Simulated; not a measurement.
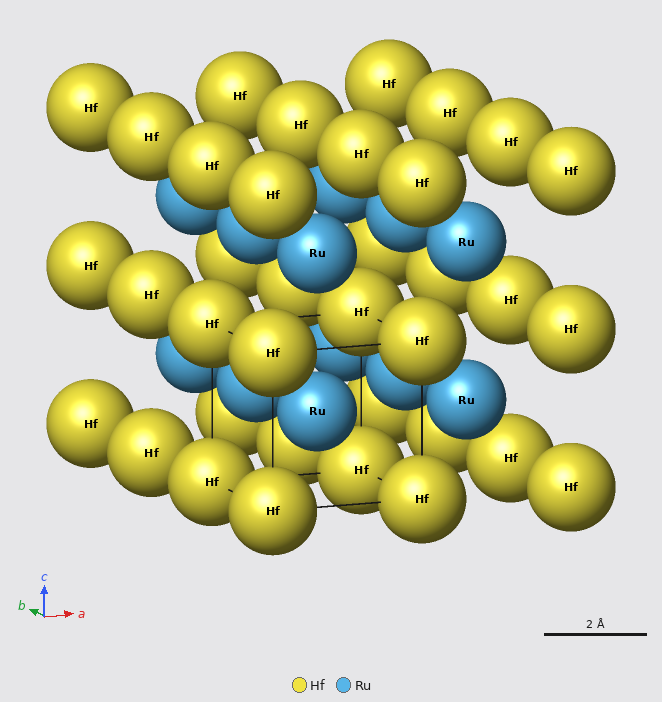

Figure 1. The structure as given in the input (spheres-only view of the cell of the calculation, repeated 2 × 3 × 2, seen slightly off an axis). An atom can appear more than once, as a periodic image.

Run report: HfRu, elastic-constant calculation

System: HfRu (2 atoms in the cell).
Method: DFT, LDA, PAW with the program's default frozen-core files, scalar-relativistic; elastic constants from stresses of strained cells, no spin polarisation.

The structure derives from an entry of the Crystallography Open Database. It belongs to a series of runs on one base structure; here: at 2 GPa, PAW files.

### Input
```yaml
crystal:
  lattice:
    - [3.17283859806, 0.0, 0.0]
    - [0.0, 3.17283859806, 0.0]
    - [0.0, 0.0, 3.17283859806]
  atoms:
    - { symbol: Hf, position: [0.0, 0.0, 0.0] }
    - { symbol: Ru, position: [0.5, 0.5, 0.5] }
kpoints:
  mp_grid: { grid: [14, 14, 14] }
scf:
  occupations: { method: fermi_dirac, width: 0.1 }
hamiltonian:
  xc: lda
  pseudopotentials: { kind: paw }
elastic:
  mode: relaxed_ion
  stencil: two_point
  amplitude: 0.003
```

Machine: 1 thread of Arm Neoverse V1, 24 GiB of memory available, shared host.

Launch command:
```bash
dft run input.yaml --threads 1 --pin off --max-ram 2560MiB --backend cpu --events-out ev --progress --plain --runs-dir out
```

### Output
```
Engine: dft, aarch64-unknown-linux-gnu
Pseudopotentials: kind: paw
Pseudopotential: Hf, paw, valence charge 26, recommended cutoff 420 eV (normal), Hf.paw
Pseudopotential: Ru, paw, valence charge 16, recommended cutoff 420 eV (normal), Ru.paw
Functional definition: SPW92
  exchange = slater_x
  correlation = pw_c
Crystal: 2 atoms, lattice volume = 31.941 Å³
Basis set: ecut = 420 eV, 619 PW (Γ)
Bands: 26, of which v1, the nominal top of the filled ones, is band 21 counted from 1 (20 counted from 0)
Symmetry: 48 space group operations
Space group: Pm-3m (ITA 221), of the structure as read, at distance tolerance 3.2e-5 Å
k-points: 120 of 2744
Non-local potential: Hf, projectors of the file, l = 0: 3, l = 1: 2, l = 2: 2, l = 3: 3
Non-local potential: Ru, projectors of the file, l = 0: 3, l = 1: 2, l = 2: 2, l = 3: 1
PAW form: soft (Blöchl's): semilocal exchange-correlation on the pseudo side does not see the compensation charge
PAW frozen core: Hf, regenerated for the run's functional, and the local potential with it (the file was generated under x = pbe(κ = 0.804, μ = 0.2195149727645171), c = pbe(β = 0.06672455060314922))
PAW frozen core: Ru, regenerated for the run's functional, and the local potential with it (the file was generated under x = pbe(κ = 0.804, μ = 0.2195149727645171), c = pbe(β = 0.06672455060314922))
PAW one-centre angular grid: Hf, 590 points (default); XC on 64 Gauss nodes
PAW one-centre angular grid: Ru, 590 points (default); XC on 64 Gauss nodes
Initial density: superposition of atomic densities (neutral atoms: chi_scale 0, normalization atom), corrected by the library's trained network
Initial wavefunctions: pseudopotential atomic-orbital guess
Functional: x = slater, c = lda
SCF iter   1: F=—  HF=-21236.718614 eV  |F-HF|=—  |Δ(HF+E_count)|=         —  Δρ=1.85e-2  dr2=1.95e-1  ethr=1.77e-3  ⟨swp⟩=5.2  Hψ=12285  notcnv=0
preconditioner: auto → Kerker (q_TF=auto, 2.856 Å⁻¹)  [metal: Δε(μ)=0.082 eV  Ē_g=15.124 eV  σ=0.100 eV  W_gap=0.20  n_scr=18 (ndim 8)  ℏωp=37.2 eV  f_vac=0.000  D(μ)=0.45/eV (n_scr^D=0)]
SCF iter   2: F=—  HF=-21236.700869 eV  |F-HF|=—  |Δ(HF+E_count)|=   1.77e-2  Δρ=9.61e-3  dr2=5.68e-2  ethr=4.64e-4  ⟨swp⟩=1.0  Hψ=4081  notcnv=0
SCF iter   3: F=—  HF=-21236.694263 eV  |F-HF|=—  |Δ(HF+E_count)|=   6.61e-3  Δρ=2.21e-3  dr2=2.73e-3  ethr=1.35e-4  ⟨swp⟩=2.2  Hψ=4632  notcnv=0
SCF iter   4: F=—  HF=-21236.692916 eV  |F-HF|=—  |Δ(HF+E_count)|=   1.35e-3  Δρ=1.28e-3  dr2=5.34e-4  ethr=6.49e-6  ⟨swp⟩=2.0  Hψ=5145  notcnv=0
SCF iter   5: F=—  HF=-21236.692729 eV  |F-HF|=—  |Δ(HF+E_count)|=   1.87e-4  Δρ=2.83e-4  dr2=1.22e-5  ethr=1.27e-6  ⟨swp⟩=2.2  Hψ=5530  notcnv=0
SCF iter   6: F=—  HF=-21236.692732 eV  |F-HF|=—  |Δ(HF+E_count)|=   3.10e-6  Δρ=3.52e-5  dr2=4.11e-7  ethr=2.91e-8  ⟨swp⟩=2.1  Hψ=5161  notcnv=0
SCF iter   7: F=—  HF=-21236.692733 eV  |F-HF|=—  |Δ(HF+E_count)|=   7.99e-7  Δρ=8.15e-6  dr2=2.03e-8  ethr=9.79e-10  ⟨swp⟩=3.0  Hψ=6139  notcnv=0
SCF iter   8: F=—  HF=-21236.692733 eV  |F-HF|=—  |Δ(HF+E_count)|=   2.06e-9  Δρ=2.10e-6  dr2=1.13e-9  ethr=4.83e-11  ⟨swp⟩=2.0  Hψ=5254  notcnv=0
SCF iter   9: F=—  HF=-21236.692733 eV  |F-HF|=—  |Δ(HF+E_count)|=  7.49e-10  Δρ=4.63e-7  dr2=3.61e-11  ethr=2.69e-12  ⟨swp⟩=2.1  Hψ=5007  notcnv=0
SCF iter  10: F=—  HF=-21236.692733 eV  |F-HF|=—  |Δ(HF+E_count)|=  2.18e-11  Δρ=1.84e-7  dr2=1.47e-11  ethr=8.59e-14 (applied; sched 1.00e-12)  ⟨swp⟩=2.0  Hψ=5606  notcnv=0
SCF iter  11: F=—  HF=-21236.692733 eV  |F-HF|=—  |Δ(HF+E_count)|=  3.64e-12  Δρ=5.01e-8  dr2=8.55e-13  ethr=3.50e-14 (applied; sched 1.00e-12)  ⟨swp⟩=2.0  Hψ=4594  notcnv=0
SCF iter  12: F=-21236.692733 eV  HF=-21236.692733 eV  |F-HF|=0.00e0  |Δ(HF+E_count)|=    0.00e0  Δρ=9.05e-9  dr2=2.81e-14  ethr=1.00e-12  ⟨swp⟩=4.4  Hψ=11463  notcnv=0
SCF 1 converged in 12 iterations: F = -21236.692733 eV  dr2 = 2.81e-14
  greatest PAW one-centre occupation: 1.000 electrons in one spin orbital (limit 2), on the Ru atom at site 1 (counted from 0), in its partial waves of l = 0
Crystal: 2 atoms, lattice volume = 31.845 Å³
Symmetry: 16 space group operations
k-points: 288 of 2744
Initial density: handed on by an earlier stage of this run
Initial wavefunctions: those handed on with the density
iter 1 solved again at ethr=1.31e-6 eV; its pass at ethr=3.10e-3 eV (dr2=5.52e-4 eV) is discarded
SCF iter   1: F=—  HF=-21236.691228 eV  |F-HF|=—  |Δ(HF+E_count)|=         —  Δρ=9.96e-4  dr2=5.41e-4  ethr=1.31e-6  ⟨swp⟩=2.0  Hψ=34567  notcnv=0
preconditioner: auto → Kerker (q_TF=auto, 2.857 Å⁻¹)  [metal: Δε(μ)=0.044 eV  Ē_g=15.055 eV  σ=0.100 eV  W_gap=0.11  n_scr=18 (ndim 8)  ℏωp=37.2 eV  f_vac=0.000  D(μ)=0.50/eV (n_scr^D=0)]
SCF iter   2: F=—  HF=-21236.691179 eV  |F-HF|=—  |Δ(HF+E_count)|=   4.87e-5  Δρ=5.10e-4  dr2=1.52e-4  ethr=1.29e-6  ⟨swp⟩=1.0  Hψ=7488  notcnv=0
SCF iter   3: F=—  HF=-21236.691157 eV  |F-HF|=—  |Δ(HF+E_count)|=   2.23e-5  Δρ=9.92e-5  dr2=5.76e-6  ethr=3.63e-7  ⟨swp⟩=1.1  Hψ=7516  notcnv=0
SCF iter   4: F=—  HF=-21236.691160 eV  |F-HF|=—  |Δ(HF+E_count)|=   2.63e-6  Δρ=5.59e-5  dr2=6.28e-7  ethr=1.37e-8  ⟨swp⟩=2.0  Hψ=12719  notcnv=0
SCF iter   5: F=—  HF=-21236.691158 eV  |F-HF|=—  |Δ(HF+E_count)|=   1.74e-6  Δρ=2.12e-5  dr2=7.41e-8  ethr=1.50e-9  ⟨swp⟩=3.0  Hψ=13746  notcnv=0
SCF iter   6: F=—  HF=-21236.691158 eV  |F-HF|=—  |Δ(HF+E_count)|=   2.57e-8  Δρ=4.15e-6  dr2=5.20e-9  ethr=1.76e-10  ⟨swp⟩=2.0  Hψ=13250  notcnv=0
SCF iter   7: F=—  HF=-21236.691158 eV  |F-HF|=—  |Δ(HF+E_count)|=   1.34e-8  Δρ=7.95e-7  dr2=2.10e-10  ethr=1.24e-11  ⟨swp⟩=3.1  Hψ=13776  notcnv=0
SCF iter   8: F=—  HF=-21236.691158 eV  |F-HF|=—  |Δ(HF+E_count)|=  1.16e-10  Δρ=1.65e-7  dr2=1.06e-11  ethr=5.00e-13 (applied; sched 1.00e-12)  ⟨swp⟩=2.0  Hψ=13085  notcnv=0
SCF iter   9: F=—  HF=-21236.691158 eV  |F-HF|=—  |Δ(HF+E_count)|=    0.00e0  Δρ=3.33e-8  dr2=5.00e-13  ethr=2.52e-14 (applied; sched 1.00e-12)  ⟨swp⟩=2.0  Hψ=12705  notcnv=0
SCF iter  10: F=—  HF=-21236.691158 eV  |F-HF|=—  |Δ(HF+E_count)|=    0.00e0  Δρ=1.04e-8  dr2=5.55e-14  ethr=1.00e-12  ⟨swp⟩=4.5  Hψ=27507  notcnv=0
SCF iter  11: F=-21236.691158 eV  HF=-21236.691158 eV  |F-HF|=0.00e0  |Δ(HF+E_count)|=    0.00e0  Δρ=2.98e-9  dr2=3.73e-15  ethr=1.00e-12  ⟨swp⟩=4.3  Hψ=24225  notcnv=0
SCF 2 converged in 11 iterations: F = -21236.691158 eV  dr2 = 3.73e-15
Crystal: 2 atoms, lattice volume = 32.036 Å³
iter 1 solved again at ethr=2.41e-11 eV; its pass at ethr=3.10e-3 eV (dr2=1.01e-8 eV) is discarded
SCF iter   1: F=—  HF=-21236.693554 eV  |F-HF|=—  |Δ(HF+E_count)|=         —  Δρ=1.31e-5  dr2=1.03e-8  ethr=2.41e-11  ⟨swp⟩=3.0  Hψ=39553  notcnv=0
preconditioner: auto → Kerker (q_TF=auto, 2.854 Å⁻¹)  [metal: Δε(μ)=0.034 eV  Ē_g=15.035 eV  σ=0.100 eV  W_gap=0.08  n_scr=18 (ndim 8)  ℏωp=37.1 eV  f_vac=0.000  D(μ)=0.50/eV (n_scr^D=0)]
SCF iter   2: F=—  HF=-21236.693554 eV  |F-HF|=—  |Δ(HF+E_count)|=   4.59e-9  Δρ=6.62e-6  dr2=2.93e-9  ethr=2.41e-11  ⟨swp⟩=1.0  Hψ=7488  notcnv=0
SCF iter   3: F=—  HF=-21236.693554 eV  |F-HF|=—  |Δ(HF+E_count)|=   1.58e-9  Δρ=7.87e-7  dr2=2.06e-10  ethr=6.99e-12  ⟨swp⟩=2.0  Hψ=12077  notcnv=0
SCF iter   4: F=—  HF=-21236.693554 eV  |F-HF|=—  |Δ(HF+E_count)|=  7.28e-11  Δρ=4.77e-7  dr2=1.18e-10  ethr=4.89e-13 (applied; sched 1.00e-12)  ⟨swp⟩=2.2  Hψ=11776  notcnv=0
SCF iter   5: F=—  HF=-21236.693554 eV  |F-HF|=—  |Δ(HF+E_count)|=  4.37e-11  Δρ=1.44e-7  dr2=1.14e-11  ethr=2.81e-13 (applied; sched 1.00e-12)  ⟨swp⟩=2.3  Hψ=12297  notcnv=0
SCF iter   6: F=—  HF=-21236.693554 eV  |F-HF|=—  |Δ(HF+E_count)|=  3.64e-12  Δρ=2.77e-8  dr2=2.01e-13  ethr=2.70e-14 (applied; sched 1.00e-12)  ⟨swp⟩=2.0  Hψ=13115  notcnv=0
SCF iter   7: F=-21236.693554 eV  HF=-21236.693554 eV  |F-HF|=3.64e-12  |Δ(HF+E_count)|=  3.64e-12  Δρ=5.25e-9  dr2=8.91e-15  ethr=1.00e-12  ⟨swp⟩=4.3  Hψ=26544  notcnv=0
SCF 3 converged in 7 iterations: F = -21236.693554 eV  dr2 = 8.91e-15
Symmetry: 8 space group operations
k-points: 456 of 2744
iter 1 solved again at ethr=3.67e-8 eV; its pass at ethr=3.10e-3 eV (dr2=1.54e-5 eV) is discarded
SCF iter   1: F=—  HF=-21236.692657 eV  |F-HF|=—  |Δ(HF+E_count)|=         —  Δρ=2.84e-4  dr2=1.19e-5  ethr=3.67e-8  ⟨swp⟩=3.6  Hψ=62471  notcnv=0
preconditioner: auto → Kerker (q_TF=auto, 2.856 Å⁻¹)  [metal: Δε(μ)=0.040 eV  Ē_g=15.043 eV  σ=0.100 eV  W_gap=0.10  n_scr=18 (ndim 8)  ℏωp=37.2 eV  f_vac=0.000  D(μ)=0.50/eV (n_scr^D=0)]
SCF iter   2: F=—  HF=-21236.692656 eV  |F-HF|=—  |Δ(HF+E_count)|=   1.70e-6  Δρ=1.61e-4  dr2=4.65e-6  ethr=2.83e-8  ⟨swp⟩=1.0  Hψ=11856  notcnv=0
SCF iter   3: F=—  HF=-21236.692653 eV  |F-HF|=—  |Δ(HF+E_count)|=   2.38e-6  Δρ=1.94e-5  dr2=9.51e-8  ethr=1.11e-8  ⟨swp⟩=2.5  Hψ=18716  notcnv=0
SCF iter   4: F=—  HF=-21236.692653 eV  |F-HF|=—  |Δ(HF+E_count)|=   5.46e-7  Δρ=4.03e-6  dr2=2.06e-9  ethr=2.26e-10  ⟨swp⟩=2.7  Hψ=21271  notcnv=0
SCF iter   5: F=—  HF=-21236.692653 eV  |F-HF|=—  |Δ(HF+E_count)|=  9.75e-10  Δρ=1.58e-6  dr2=5.46e-10  ethr=4.91e-12  ⟨swp⟩=2.9  Hψ=21880  notcnv=0
SCF iter   6: F=—  HF=-21236.692653 eV  |F-HF|=—  |Δ(HF+E_count)|=   1.53e-9  Δρ=3.82e-7  dr2=1.52e-11  ethr=1.30e-12  ⟨swp⟩=3.0  Hψ=22748  notcnv=0
SCF iter   7: F=—  HF=-21236.692653 eV  |F-HF|=—  |Δ(HF+E_count)|=    0.00e0  Δρ=7.21e-8  dr2=6.68e-13  ethr=3.61e-14 (applied; sched 1.00e-12)  ⟨swp⟩=2.8  Hψ=23229  notcnv=0
SCF iter   8: F=-21236.692653 eV  HF=-21236.692653 eV  |F-HF|=3.64e-12  |Δ(HF+E_count)|=  3.64e-12  Δρ=9.42e-9  dr2=1.16e-14  ethr=1.00e-12  ⟨swp⟩=4.5  Hψ=43497  notcnv=0
SCF 4 converged in 8 iterations: F = -21236.692653 eV  dr2 = 1.16e-14
iter 1 solved again at ethr=1.06e-11 eV; its pass at ethr=3.10e-3 eV (dr2=4.44e-9 eV) is discarded
SCF iter   1: F=—  HF=-21236.692653 eV  |F-HF|=—  |Δ(HF+E_count)|=         —  Δρ=5.18e-6  dr2=4.20e-9  ethr=1.06e-11  ⟨swp⟩=3.0  Hψ=61621  notcnv=0
SCF iter   2: F=—  HF=-21236.692653 eV  |F-HF|=—  |Δ(HF+E_count)|=  5.86e-10  Δρ=2.66e-6  dr2=1.07e-9  ethr=1.00e-11  ⟨swp⟩=1.0  Hψ=11856  notcnv=0
SCF iter   3: F=—  HF=-21236.692653 eV  |F-HF|=—  |Δ(HF+E_count)|=  2.36e-10  Δρ=3.47e-7  dr2=3.68e-11  ethr=2.56e-12  ⟨swp⟩=1.9  Hψ=13165  notcnv=0
SCF iter   4: F=—  HF=-21236.692653 eV  |F-HF|=—  |Δ(HF+E_count)|=  3.64e-12  Δρ=1.06e-7  dr2=2.19e-12  ethr=8.76e-14 (applied; sched 1.00e-12)  ⟨swp⟩=2.0  Hψ=19957  notcnv=0
SCF iter   5: F=—  HF=-21236.692653 eV  |F-HF|=—  |Δ(HF+E_count)|=  7.28e-12  Δρ=5.11e-8  dr2=6.26e-13  ethr=5.23e-15 (applied; sched 1.00e-12)  ⟨swp⟩=3.0  Hψ=22798  notcnv=0
SCF iter   6: F=-21236.692653 eV  HF=-21236.692653 eV  |F-HF|=3.64e-12  |Δ(HF+E_count)|=    0.00e0  Δρ=1.26e-8  dr2=3.44e-14  ethr=1.00e-12  ⟨swp⟩=3.4  Hψ=49782  notcnv=0
SCF 5 converged in 6 iterations: F = -21236.692653 eV  dr2 = 3.44e-14
SCF converged after 12 iterations
Free energy (F): -21236.692733 eV
Harris-Foulkes:  -21236.692733 eV  (|F-HF|=0.00e0)
Internal energy: -21236.675708 eV  (E = F + TS)
E sigma→0 (E₀):  -21236.684221 eV
Entropy (-TS):   -0.017025 eV (-8.512 meV/atom)
Fermi energy:    23.920604 eV
--- Per-component energies (eV) ---
  E_band       = 95.059365
  E_kinetic    = 946.198581
  E_local      = -5894.804670  (includes V_loc(G=0)·N_el)
  E_nonlocal   = -882.175631
  E_hartree    = 2625.324516
  E_xc         = -489.928804
  E_vxc        = -509.082940  (∫ρ·V_xc dr)
  E_paw        = -10029.681115  (= ΣΔE_a)
  E_vpaw       = 1184.275217  (= ΣTr[D̂ρ^β])
  E_aug_tail   = -0.000228  (compensation charges beyond the density's cutoff)
  E_ewald      = -7514.637285
  E_core_change = 3.028928  (= ΣΔE_core)
  E_smearing   = -0.017025  (= −TS)
  E_closure    = 0.000000  (closes the sum)
  Σ components = -21236.692733   (vs F -21236.692733, Δ=0.00e0)
--- Forces (eV/Å), atoms counted from 1 ---
  atom   1  Hf    -0.00000000    -0.00000000     0.00000000
  atom   2  Ru     0.00000000    -0.00000000    -0.00000000
  max |Σ_I F_I| component: 5.11e-29 eV/Å
--- Stress (GPa, compression-positive) ---
        2.000660       0.000000       0.000000
        0.000000       2.000660       0.000000
        0.000000       0.000000       2.000660
  P = ⅓ Tr σ = 2.0007 GPa (20.007 kbar)
--- Band table (eV; the first three rows and the last of 120) ---
  k-point 0: bands = ["-48.6168", "-37.8672", "-18.6683", "-18.6683", "-18.6683", "-6.4033", "-6.4033", "-6.4033", "12.1669", "12.1669", "12.1669", "12.1827", "12.1827", "12.1827", "12.1939", "15.8162", "18.5758", "18.5758", "22.1582", "22.1582", "22.1582", "26.0659", "26.0659", "29.8900", "29.8900", "29.8900"]
  k-point 1: bands = ["-48.6164", "-37.8664", "-18.6731", "-18.6675", "-18.6675", "-6.4287", "-6.4030", "-6.4030", "12.1652", "12.1676", "12.1676", "12.1800", "12.1830", "12.1830", "12.1928", "15.9365", "18.6329", "18.6685", "22.1463", "22.1463", "22.1922", "25.9253", "26.1145", "29.3598", "29.3598", "29.8079"]
  k-point 2: bands = ["-48.6152", "-37.8640", "-18.6866", "-18.6652", "-18.6652", "-6.4991", "-6.4019", "-6.4019", "12.1605", "12.1691", "12.1691", "12.1726", "12.1844", "12.1844", "12.1899", "16.2871", "18.8016", "18.9304", "22.1163", "22.1163", "22.2903", "25.5306", "26.2377", "28.3793", "28.3793", "29.5776"]
  k-point 119: bands = ["-48.5943", "-37.8069", "-18.7511", "-18.7511", "-18.7511", "-6.7965", "-6.7965", "-6.7965", "12.1621", "12.1621", "12.1621", "12.1628", "12.1999", "12.1999", "12.1999", "20.8494", "20.8494", "20.8494", "21.9474", "21.9474", "21.9474", "24.0181", "24.0181", "30.4817", "30.4817", "31.1995"]
--- Elastic constants: 2 strain directions × 2 members + reference (group order 48) ---
  dense FFT box of the reference and of every strained cell: 24×24×24
  strains applied: 11, 23; error gains: componentwise 1.00 (the most a stress slope's error grows in a printed constant), spectral 1.73 (1 for all six strains in a standard setting)
  C = ∂σ_k/∂η_j (tension-positive GPa; Voigt order 11 22 33 23 13 12):
       421.605    140.555    140.555     -0.000     -0.000     -0.000
       140.555    421.605    140.555     -0.000     -0.000     -0.000
       140.555    140.555    421.605     -0.000     -0.000     -0.000
        -0.000     -0.000     -0.000     88.409      0.000      0.000
        -0.000     -0.000      0.000      0.000     88.409      0.000
         0.000     -0.000     -0.000      0.000      0.000     88.409
  reference stress σ⁰ (GPa):     -2.001     -2.001     -2.001     -0.000     -0.000     -0.000
  C* (energy form; C + prestress term) asymmetry max|C*_kj − C*_jk| = 5.684e-14 GPa — a small one proves nothing (zero by symmetry where the batch's group is 432, −43m or m−3m); a large one is finite-difference/SCF noise where every solve meets its electron count
  moduli (Voigt/Reuss/Hill, GPa): K = 234.24/234.24/234.24   G = 109.26/103.81/106.53   E = 277.52   ν = 0.303
  mechanically stable: yes (min eigenvalue of sym C = 88.41 GPa)
  strain η (Voigt 11):  stress-route row diagonal C_11 = 421.60 GPa, energy-path curvature d²(F+E_count+ΔE)/dδ²/Ω₀ = 421.66 GPa
         δ    σ_11 (GPa)             F (eV)   n_scf  n_hpsi   n_pw
    -3.000e-3      -3.2780      -21236.6911580      11  186406    639   relax 0 steps, max|allowed force component| 9.47e-30 eV/Å
     3.000e-3      -0.7484      -21236.6935535       7  128660    641   relax 0 steps, max|allowed force component| 2.37e-30 eV/Å
  strain η (Voigt 23):  stress-route row diagonal C_44 = 88.41 GPa, energy-path curvature d²(F+E_count+ΔE)/dδ²/Ω₀ = 89.47 GPa
         δ    σ_23 (GPa)             F (eV)   n_scf  n_hpsi   n_pw
    -3.000e-3      -0.2652      -21236.6926527       8  234906    640   relax 0 steps, max|allowed force component| 1.21e-28 eV/Å
     3.000e-3       0.2652      -21236.6926527       6  188393    640   relax 0 steps, max|allowed force component| 6.15e-29 eV/Å
```

### File elastic.tsv
```
# convention: tension-positive GPa; Voigt order 11 22 33 23 13 12; engineering shear strains; stresses and constants hold the Pulay correction, whose part of sigma0, of c and of each member's stress the lines and columns named pulay_correction_..._gpa give (of
# sigma0_gpa = -2.0006601577e0 -2.0006601577e0 -2.0006601577e0 -0.0000000000e0 -0.0000000000e0 -0.0000000000e0
# pulay_correction_sigma0_gpa = -4.3902296739e-2 -4.3902296739e-2 -4.3902296739e-2 -0.0000000000e0 -2.2618273272e-20 -4.5236546544e-20
# c_energy_asymmetry_gpa = 5.6843418861e-14
# group_order = 48
# error_gain_componentwise = 1.0000000000e0	error_gain_spectral = 1.7320508076e0
# k_voigt_gpa = 2.3423797545e2	k_reuss_gpa = 2.3423797545e2	k_hill_gpa = 2.3423797545e2
# g_voigt_gpa = 1.0925529055e2	g_reuss_gpa = 1.0380846874e2	g_hill_gpa = 1.0653187964e2
# youngs_gpa = 2.7752297833e2	poisson = 3.0253488090e-1
# min_eigenvalue_gpa = 8.8408743051e1	stable = true
# k	c_k1_gpa	c_k2_gpa	c_k3_gpa	c_k4_gpa	c_k5_gpa	c_k6_gpa	c_energy_k1_gpa	c_energy_k2_gpa	c_energy_k3_gpa	c_energy_k4_gpa	c_energy_k5_gpa	c_energy_k6_gpa	pulay_correction_c_k1_gpa	pulay_correction_c_k2_gpa	pulay_correction_c_k3_gpa	pulay_correction_c_k4_gpa	pu
```

### Summary

```json
{"quantity": "outcome", "value": "converged"}
{"quantity": "space group (tolerance 0.01 Å)", "value": "Pm-3m (221)"}
{"quantity": "electrons treated", "value": "42"}
{"quantity": "free energy", "value": "−21236.6927 eV"}
{"quantity": "Fermi energy", "value": "23.921 eV"}
{"quantity": "pressure", "value": "2.00 GPa"}
{"quantity": "largest force (length of the vector)", "value": "under 0.001 eV/Å"}
{"quantity": "wall time", "value": "86 s"}
{"quantity": "peak memory", "value": "0.59 GiB"}
```

Spin–orbit coupling is left out, which matters for Hf.
